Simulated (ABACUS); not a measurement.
# Run report: CdTe, band-structure run (part 1 of 2)

System: CdTe (P6₃mc, 4 atoms in the cell).
Method: Kohn-Sham DFT of a periodic cell, r2SCAN, SG15 ONCV 1.2 PBE, no spin polarisation (ABACUS 3.10.1).

The structure derives from a Materials Project entry. It belongs to a series of runs on one base structure; here: bands on the converged density.

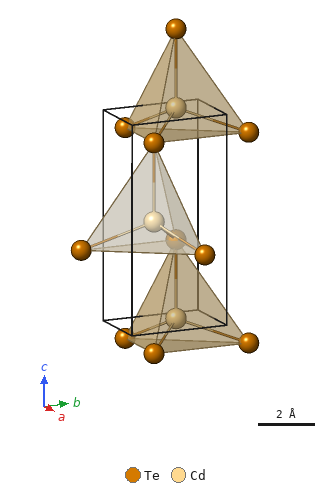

Fig. 1: The structure (polyhedral view of the cell of the calculation, seen slightly off an axis; polyhedra are completed across the faces of the cell). An atom can appear more than once, as a periodic image.

Summary

- outcome: converged
- space group (tolerance 0.01 Å): P6₃mc (186)
- electrons treated: 72
- gap on the band path: 0.97 eV
- hardware: 4 threads of Intel Xeon (Sapphire Rapids), 32 GiB of memory available, shared host

The input
```
INPUT_PARAMETERS
suffix              CdTe
calculation         nscf
basis_type          pw
pseudo_dir          ./
symmetry            -1
dft_functional      MGGA_X_R2SCAN+MGGA_C_R2SCAN
ecutwfc             119.0
pseudo_rcut         7
nspin               1
nbands              50
ks_solver           dav
smearing_method     fd
smearing_sigma      0.00367493
scf_thr             1e-08
scf_nmax            100
mixing_type         broyden
mixing_beta         0.7
mixing_tau          1
init_chg            file
pw_diag_thr         1e-07
out_band            1
kpar                4
```

File STRU
```
ATOMIC_SPECIES
Te 127.6000 Te_ONCV_PBE-1.2.upf
Cd 112.4140 Cd_ONCV_PBE-1.2.upf

LATTICE_CONSTANT
1.8897261246

LATTICE_VECTORS
4.6332671542 0.0000000000 0.0000000000
-2.3166335771 4.0125270580 0.0000000000
0.0000000000 0.0000000000 7.6024321800

ATOMIC_POSITIONS
Direct

Te
0.0
2
0.6666666667 0.3333333333 0.8746354400 1 1 1
0.3333333333 0.6666666667 0.3746354400 1 1 1

Cd
0.0
2
0.6666666667 0.3333333333 0.5003645600 1 1 1
0.3333333333 0.6666666667 0.0003645600 1 1 1
```

File KPT
```
K_POINTS
12
Line
0.00000000 0.00000000 0.00000000 10 // G
0.50000000 0.00000000 0.00000000 10 // M
0.33333333 0.33333333 0.00000000 10 // K
0.00000000 0.00000000 0.00000000 10 // G
0.00000000 0.00000000 0.50000000 10 // A
0.50000000 0.00000000 0.50000000 10 // L
0.33333333 0.33333333 0.50000000 10 // H
0.00000000 0.00000000 0.50000000 1 // A
0.50000000 0.00000000 0.50000000 10 // L
0.50000000 0.00000000 0.00000000 1 // M
0.33333333 0.33333333 0.00000000 10 // K
0.33333333 0.33333333 0.50000000 1 // H
```

Run as:
```bash
OMP_NUM_THREADS=1 mpirun -np 4 abacus > log
```

Log
```
ABACUS v3.10.1

               Atomic-orbital Based Ab-initio Computation at UStc

 ------------------------------------------------------------------------------------

 READING GENERAL INFORMATION
                           global_out_dir = OUT.CdTe/
                           global_in_card = INPUT
                               pseudo_dir = ./
                              orbital_dir =
                                    DSIZE = 4
                                    GSIZE = 1

 READING UNITCELL INFORMATION
                                    ntype = 2
                  lattice constant (Bohr) = 1.88973
              lattice constant (Angstrom) = 1

 READING ATOM TYPE 1
                               atom label = Te
                      L=0, number of zeta = 1
                      L=1, number of zeta = 1
                      L=2, number of zeta = 1
             number of atom for this type = 2

 READING ATOM TYPE 2
                               atom label = Cd
                      L=0, number of zeta = 1
                      L=1, number of zeta = 1
                      L=2, number of zeta = 1
             number of atom for this type = 2

                        TOTAL ATOM NUMBER = 4
DIRECT COORDINATES
    atom                   x                   y                   z     mag                  vx                  vy                  vz
taud_Te1            0.6666666667        0.3333333333        0.8746354400  0.0000        0.0000000000        0.0000000000        0.0000000000
taud_Te2            0.3333333333        0.6666666667        0.3746354400  0.0000        0.0000000000        0.0000000000        0.0000000000
taud_Cd1            0.6666666667        0.3333333333        0.5003645600  0.0000        0.0000000000        0.0000000000        0.0000000000
taud_Cd2            0.3333333333        0.6666666667        0.0003645600  0.0000        0.0000000000        0.0000000000        0.0000000000

                          Volume (Bohr^3) = 953.794
                             Volume (A^3) = 141.337

 Lattice vectors: (Cartesian coordinate: in unit of a_0)
             +4.63327                  +0                  +0
             -2.31663            +4.01253                  +0
                   +0                  +0            +7.60243
 Reciprocal vectors: (Cartesian coordinate: in unit of 2 pi/a_0)
             +0.21583            +0.12461                  -0
                   -0            +0.24922                  -0
                   +0                  -0           +0.131537
 The esolver type has been set to : ksdft_pw

                PAO radial cut off (Bohr) = 7

 Read in pseudopotential file is Te_ONCV_PBE-1.2.upf
                     pseudopotential type = NC
          exchange-correlation functional = PBE
                 nonlocal core correction = 0
                        valence electrons = 16
                                     lmax = 2
                           number of zeta = 0
                     number of projectors = 6
                           L of projector = 0
                           L of projector = 0
                           L of projector = 1
                           L of projector = 1
                           L of projector = 2
                           L of projector = 2
 XC functional updated to : MGGA_X_R2SCAN+MGGA_C_R2SCAN
          exchange-correlation functional = MGGA_X_R2SCAN+MGGA_C_R2SCAN
                PAO radial cut off (Bohr) = 7

 Read in pseudopotential file is Cd_ONCV_PBE-1.2.upf
                     pseudopotential type = NC
          exchange-correlation functional = PBE
                 nonlocal core correction = 0
                        valence electrons = 20
                                     lmax = 2
                           number of zeta = 0
                     number of projectors = 6
                           L of projector = 0
                           L of projector = 0
                           L of projector = 1
                           L of projector = 1
                           L of projector = 2
                           L of projector = 2
 XC functional updated to : MGGA_X_R2SCAN+MGGA_C_R2SCAN
          exchange-correlation functional = MGGA_X_R2SCAN+MGGA_C_R2SCAN
     initial pseudo atomic orbital number = 0

 SETUP THE ELECTRONS NUMBER
            electron number of element Te = 16
      total electron number of element Te = 32
            electron number of element Cd = 20
      total electron number of element Cd = 40
            AUTOSET number of electrons:  = 72
                           occupied bands = 36
                                   NBANDS = 50
                                   NLOCAL = 36

%%%%%%%%%%%%%%%%%%%%%%%%%%%%%%%%%%%%%%%%%%%%%%%%%%%%%%%%%%%%%%%%%%%%%%%%%%%%%%%%%%%%%%%%%%%%%%%%%%%%%%%%%%
 Warning: the number of valence electrons in pseudopotential > 6 for Te: [Kr] 4d10 5s2 5p4
 Warning: the number of valence electrons in pseudopotential > 12 for Cd: [Kr] 4d10 5s2
 Pseudopotentials with additional electrons can yield (more) accurate outcomes, but may be less efficient.
 If you're confident that your chosen pseudopotential is appropriate, you can safely ignore this warning.
%%%%%%%%%%%%%%%%%%%%%%%%%%%%%%%%%%%%%%%%%%%%%%%%%%%%%%%%%%%%%%%%%%%%%%%%%%%%%%%%%%%%%%%%%%%%%%%%%%%%%%%%%%

 SETUP THE PLANE WAVE BASIS
 energy cutoff for charge/potential (unit:Ry) = 476
            fft grid for charge/potential = [ 64, 64, 100 ]
                        fft grid division = [ 1, 1, 1 ]
        big fft grid for charge/potential = [ 64, 64, 100 ]
                                     nbxx = 409600
                                     nrxx = 409600

 SETUP PLANE WAVES FOR CHARGE/POTENTIAL
                    number of plane waves = 167433
                         number of sticks = 2527

 PARALLEL PW FOR CHARGE/POTENTIAL
     PROC   COLUMNS(POT)             PW
        1           2527         167433
 --------------- sum -------------------
        1           2527         167433
                            number of |g| = 6943
                                  max |g| = 43.0487
                                  min |g| = 0

----------- Double Check Mixing Parameters Begin ------------
mixing_type: broyden
mixing_beta: 0.7
mixing_gg0: 1
mixing_gg0_min: 0.1
mixing_ndim: 8
----------- Double Check Mixing Parameters End ------------

 SETUP K-POINTS
                                    nspin = 1
                                   nkstot = 93
K-POINTS DIRECT COORDINATES
 KPOINTS    DIRECT_X    DIRECT_Y    DIRECT_Z  WEIGHT
       1  0.00000000  0.00000000  0.00000000  1.0000
       2  0.05000000  0.00000000  0.00000000  1.0000
       3  0.10000000  0.00000000  0.00000000  1.0000
       4  0.15000000  0.00000000  0.00000000  1.0000
       5  0.20000000  0.00000000  0.00000000  1.0000
       6  0.25000000  0.00000000  0.00000000  1.0000
       7  0.30000000  0.00000000  0.00000000  1.0000
       8  0.35000000  0.00000000  0.00000000  1.0000
       9  0.40000000  0.00000000  0.00000000  1.0000
      10  0.45000000  0.00000000  0.00000000  1.0000
      11  0.50000000  0.00000000  0.00000000  1.0000
      12  0.48333333  0.03333333  0.00000000  1.0000
      13  0.46666667  0.06666667  0.00000000  1.0000
      14  0.45000000  0.10000000  0.00000000  1.0000
      15  0.43333333  0.13333333  0.00000000  1.0000
      16  0.41666666  0.16666666  0.00000000  1.0000
      17  0.40000000  0.20000000  0.00000000  1.0000
      18  0.38333333  0.23333333  0.00000000  1.0000
      19  0.36666666  0.26666666  0.00000000  1.0000
      20  0.35000000  0.30000000  0.00000000  1.0000
      21  0.33333333  0.33333333  0.00000000  1.0000
      22  0.30000000  0.30000000  0.00000000  1.0000
      23  0.26666666  0.26666666  0.00000000  1.0000
      24  0.23333333  0.23333333  0.00000000  1.0000
      25  0.20000000  0.20000000  0.00000000  1.0000
      26  0.16666666  0.16666666  0.00000000  1.0000
      27  0.13333333  0.13333333  0.00000000  1.0000
      28  0.10000000  0.10000000  0.00000000  1.0000
      29  0.06666667  0.06666667  0.00000000  1.0000
      30  0.03333333  0.03333333  0.00000000  1.0000
[... 63 further k points ...]

           k-point number in this process = 24
       minimum distributed K point number = 23

[... K-POINTS CARTESIAN COORDINATES: 24 rows ...]

[... K-POINTS DIRECT COORDINATES: 24 rows ...]

 SETUP PLANE WAVES FOR WAVE FUNCTIONS
     energy cutoff for wavefunc (unit:Ry) = 119
              fft grid for wave functions = [ 64, 64, 100 ]
                    number of plane waves = 23777
                         number of sticks = 673

 PARALLEL PW FOR WAVE FUNCTIONS
     PROC   COLUMNS(POT)             PW
        1            673          23777
 --------------- sum -------------------
        1            673          23777

 SETUP NONLOCAL PSEUDOPOTENTIALS IN PLANE WAVE BASIS
 Te non-local projectors:
 projector 1 L=0
 projector 2 L=0
 projector 3 L=1
 projector 4 L=1
 projector 5 L=2
 projector 6 L=2
 Cd non-local projectors:
 projector 1 L=0
 projector 2 L=0
 projector 3 L=1
 projector 4 L=1
 projector 5 L=2
 projector 6 L=2
      TOTAL NUMBER OF NONLOCAL PROJECTORS = 72

 Init Non-Local PseudoPotential table :
 Init Non-Local-Pseudopotential done.

                                     npwx = 20958

 -------------------------------------------
 NONSELF-CONSISTENT
 -------------------------------------------

                                 init_chg = file
 try to read charge from file
 Read in the charge density: OUT.CdTe//CdTe-CHARGE-DENSITY.restart
 try to read kinetic energy density from file
 Read in the kinetic energy density: OUT.CdTe//CdTe-TAU-DENSITY.restart

 PW ALGORITHM --------------- ION=   1  ELEC=   1--------------------------------

 k(1/93) Iter steps (avg)=16 threshold=1e-07

 k(2/93) Iter steps (avg)=19 threshold=1e-07

 k(3/93) Iter steps (avg)=18 threshold=1e-07
 k(4/93) Iter steps (avg)=20 threshold=1e-07
 k(5/93) Iter steps (avg)=18 threshold=1e-07
 k(6/93) Iter steps (avg)=19 threshold=1e-07
 k(7/93) Iter steps (avg)=18 threshold=1e-07
 k(8/93) Iter steps (avg)=18 threshold=1e-07
 k(9/93) Iter steps (avg)=19 threshold=1e-07

 k(10/93) Iter steps (avg)=20 threshold=1e-07

 k(11/93) Iter steps (avg)=19 threshold=1e-07
 k(12/93) Iter steps (avg)=19 threshold=1e-07
 k(13/93) Iter steps (avg)=21 threshold=1e-07
 k(14/93) Iter steps (avg)=19 threshold=1e-07
 k(15/93) Iter steps (avg)=16 threshold=1e-07
 k(16/93) Iter steps (avg)=16 threshold=1e-07
 k(17/93) Iter steps (avg)=15 threshold=1e-07
 k(18/93) Iter steps (avg)=15 threshold=1e-07
 k(19/93) Iter steps (avg)=16 threshold=1e-07
 k(20/93) Iter steps (avg)=17 threshold=1e-07
 k(21/93) Iter steps (avg)=18 threshold=1e-07
 k(22/93) Iter steps (avg)=17 threshold=1e-07
 k(23/93) Iter steps (avg)=17 threshold=1e-07
 k(24/93) Iter steps (avg)=17 threshold=1e-07
[... levels at 24 k points of this process ...]

 Density error is 0.00000000000
                          Error Threshold = 1.00000000000e-07
----------------------------------------------------------
     Energy           Rydberg                 eV
----------------------------------------------------------
 E_KohnSham     -969.6950026927      -13193.3773587455
 E_KS(sigma->0) -969.6950024229      -13193.3773550758
 E_Harris       -969.6950026927      -13193.3773587455
 E_band         -116.9271091609      -1590.8749352567
 E_one_elec     -631.8454003542      -8596.6976999083
 E_Hartree      320.1112708718       4355.3372778777
 E_xc           -90.9492945010       -1237.4286342930
 E_Ewald        -567.0115781699      -7714.5882950824
 E_entropy(-TS) -0.0000005394        -0.0000073394
 E_descf        0.0000000000         0.0000000000
 E_exx          0.0000000000         0.0000000000
 E_Fermi        0.5981358976         8.1380563857
----------------------------------------------------------

 charge density convergence is achieved
 final etot is -13193.377359 eV
 EFERMI = 8.1380563857 eV
```
